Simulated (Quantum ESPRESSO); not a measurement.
# Structure of YFe₂

YFe₂, cubic, space group Fd3̄m (No. 227), with a = 7.137 Å. The picture shows the structure after relaxing cell and atoms with PBEsol in Quantum ESPRESSO.

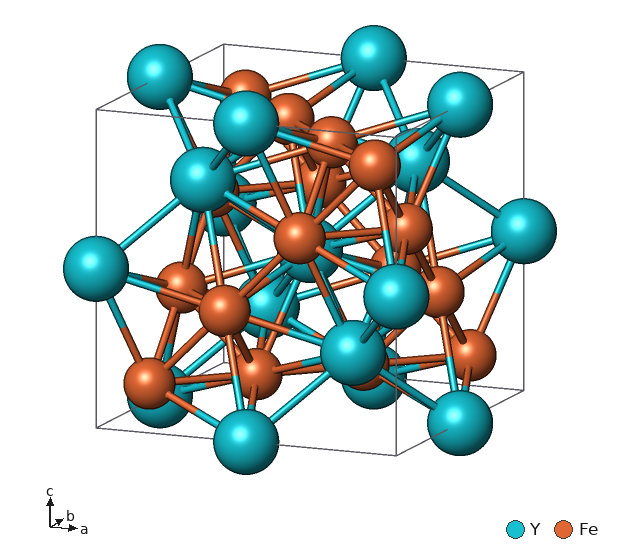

Thin lines mark the conventional cell.

Around each Y lie four Y, at the corners of a regular tetrahedron, 3.09 Å away. Each Fe has six Y and six Fe neighbours, six at 2.52 Å and six at 2.96 Å, at the corners of a distorted icosahedron.

With 8 formula units in a cell of 363.5 Å³ the density is 7.33 g/cm³.

Run time: 18 min on 4 MPI ranks of Arm Neoverse V1, shared host (Quantum ESPRESSO's pw.x, cell relaxation, PBEsol, spin-polarised, YFe2, 6 atoms, k-mesh 8×8×8, cutoff 1224.5 eV).

[This study's Quantum ESPRESSO runs used version 7.5.]
